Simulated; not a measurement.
# Formation energy of Ga_i in Ga₂O₃

A Ga interstitial, placed in a void with 6 neighbours (Ga_i) in Ga₂O₃ (C2/m), in a supercell of 120 atoms. The energies are r²SCAN results of an electronic-structure code. Zero on the horizontal axis is the valence edge.

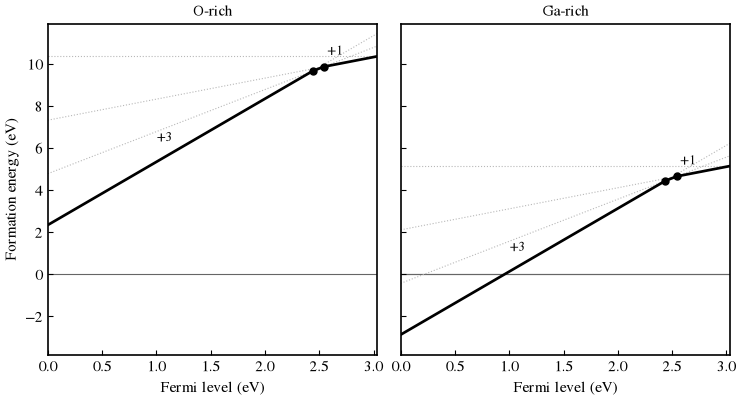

From the valence edge to the conduction edge the lowest charge state goes +3 → +2 → +1. The transition levels are ε(+3/+2) = 2.44 eV and ε(+2/+1) = 2.54 eV above the valence edge. ε(+1/0) lies less than 0.2 eV outside the gap, too little to rule it out inside. The range of +2 is narrower than the shift that the finite-size corrections give these levels, so it is uncertain. Going from O-rich to Ga-rich conditions lowers all formation energies by 5.21 eV and leaves the transition levels where they are. Dotted lines continue the other charge states. Under Ga-rich conditions the energy falls below zero for some positions of the Fermi level, where the crystal would take up the defect by itself. Each limit is set by that element alone; where another compound of these elements is stable, the true range is narrower. Charge states from +3 to 0 were run. Only this site was run; in some charge states another one may be lower. Charged states carry corrections for the periodic images and the potential's zero, of up to 1.78 eV. The gap is 3.04 eV in r²SCAN, as a rule still less than the measured one.

Values given without a source come from calculations.

Measured cost of this study's runs, whether or not they are used above, on shared hosts:

| run | level | formula | atoms | charge | k-mesh | cutoff | hardware | runs | wall time |
| --- | --- | --- | --- | --- | --- | --- | --- | --- | --- |
| cell relaxation | r2SCAN | Ga2O3 | 10 | 0 | 9×9×5 | 500 eV | 1 × NVIDIA GB200 (shared by up to 2 runs) with 32 threads of Arm Neoverse V2 | 1 | 8.1 s |
| SCF | r2SCAN | Ga2O3 | 10 | 0 | 9×9×5 | 500 eV | 1 × NVIDIA GB200 (shared by up to 2 runs) with 32 threads of Arm Neoverse V2 | 1 | 3 s |
| SCF | r2SCAN | Ga2O3 | 120 | 0 | 1×1×1 | 500 eV | 1 × NVIDIA GB200 (shared by up to 2 runs) with 32 threads of Arm Neoverse V2 | 1 | 1.8 s |
| relaxation of atoms | r2SCAN | Ga2O3 | 120 | 0 | 1×1×1 | 500 eV | 1 × NVIDIA GB200 (shared by up to 2 runs) with 32 threads of Arm Neoverse V2 | 2 | 3.3 to 8 s each |
| relaxation of atoms | r2SCAN, spin-polarised | Ga49O72 | 121 | 0 to +2 | 1×1×1 | 500 eV | 1 × NVIDIA GB200 (shared by up to 2 runs) with 32 threads of Arm Neoverse V2 | 2 | 35 s each |
| relaxation of atoms | r2SCAN | Ga49O72 | 121 | +1 to +3 | 1×1×1 | 500 eV | 1 × NVIDIA GB200 (shared by up to 2 runs) with 32 threads of Arm Neoverse V2 | 2 | 11 to 20 s each |
| relaxation of atoms | r2SCAN | Ga2O3 | 20 | 0 | 1×3×2 | 500 eV | 1 × NVIDIA GB200 (shared by up to 2 runs) with 32 threads of Arm Neoverse V2 | 1 | 1.8 s |
| SCF and bands | r2SCAN | Ga2O3 | 10 | 0 | 9×9×5 | 500 eV | 1 × NVIDIA GB200 (shared by up to 2 runs) with 32 threads of Arm Neoverse V2 | 2 | 4.3 to 5.8 s each |
| SCF and fields at the nuclei, from a saved state | r2SCAN, spin-polarised | Ga49O72 | 121 | 0 to +2 | 2×2×2 | 500 eV | 1 × NVIDIA GB200 (shared by up to 2 runs) with 32 threads of Arm Neoverse V2 | 2 | 16 to 18 s each |
| SCF, from a saved state | r2SCAN | Ga49O72 | 121 | +1 to +3 | 2×2×2 | 500 eV | 1 × NVIDIA GB200 (shared by up to 2 runs) with 32 threads of Arm Neoverse V2 | 2 | 7.2 s each |
| SCF, from a saved state | r2SCAN, spin-polarised | Ga49O72 | 121 | 0 | 2×2×2 | 500 eV | 1 × NVIDIA GB200 (shared by up to 2 runs) with 32 threads of Arm Neoverse V2 | 3 | 8.6 to 9.5 s each |
| SCF | r2SCAN | Ga2O3 | 20 | 0 | 2×6×4 | 500 eV | 1 × NVIDIA GB200 (shared by up to 2 runs) with 32 threads of Arm Neoverse V2 | 1 | 1.6 s |
| place-levels (post-processing) | r2SCAN | Ga49O72 | 121 | 0 | – | – | 32 threads of Arm Neoverse V2 | 1 | 0.54 s |

Each time is that of one step. Some steps read the files of earlier runs, which need not all be listed here.
